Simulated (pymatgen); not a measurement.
# EuAgBi seen with X-rays and with neutrons

EuAgBi, hexagonal, space group P6₃/mmc (No. 194), a = 4.877 Å and c = 8.139 Å. Both patterns were computed from this one structure by kinematic theory, for Cu Kα₁ radiation (1.5406 Å) and neutrons of 1.5402 Å (nuclear scattering alone). The axis Q = 4π sin θ/λ doesn’t depend on the wavelength, so lines of the same planes stand at the same place.

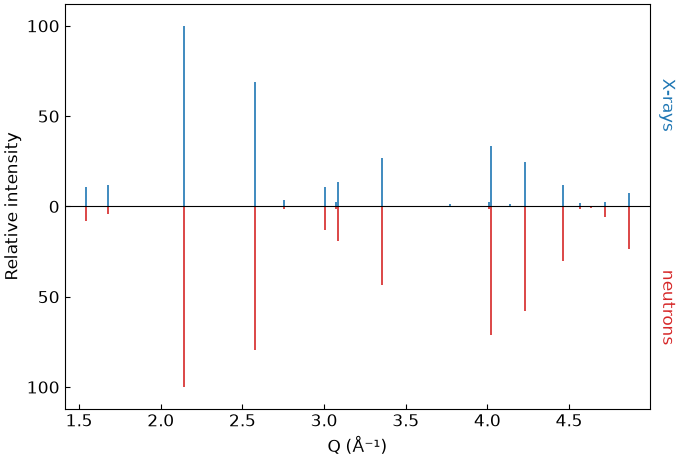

(102), at d = 2.930 Å, is the strongest line with both in the range shown. (114) goes from 34 % with X-rays to 71 % with neutrons. X-rays scatter from electrons, so Bi with 83 of them outweighs Ag with 47, and the atoms' scattering falls off towards high Q. Neutrons scatter from nuclei, without such a fall-off, and with scattering lengths that have nothing to do with the number of electrons: 8.5 fm for Bi, 7.2 fm for Eu and 5.9 fm for Ag. The X-ray pattern was computed with B factors of 0.2 to 0.3 Å², the neutron pattern with the atoms at rest. Both patterns are scaled to their strongest line in the range shown; lines under about 1 % are missing.

What the underlying runs cost (pymatgen, EuAgBi), all on 1 thread of Arm Neoverse V1, shared host:

| run | wall time |
| --- | --- |
| X-ray powder pattern | 1.3 s |
| neutron powder pattern | 1.4 s |
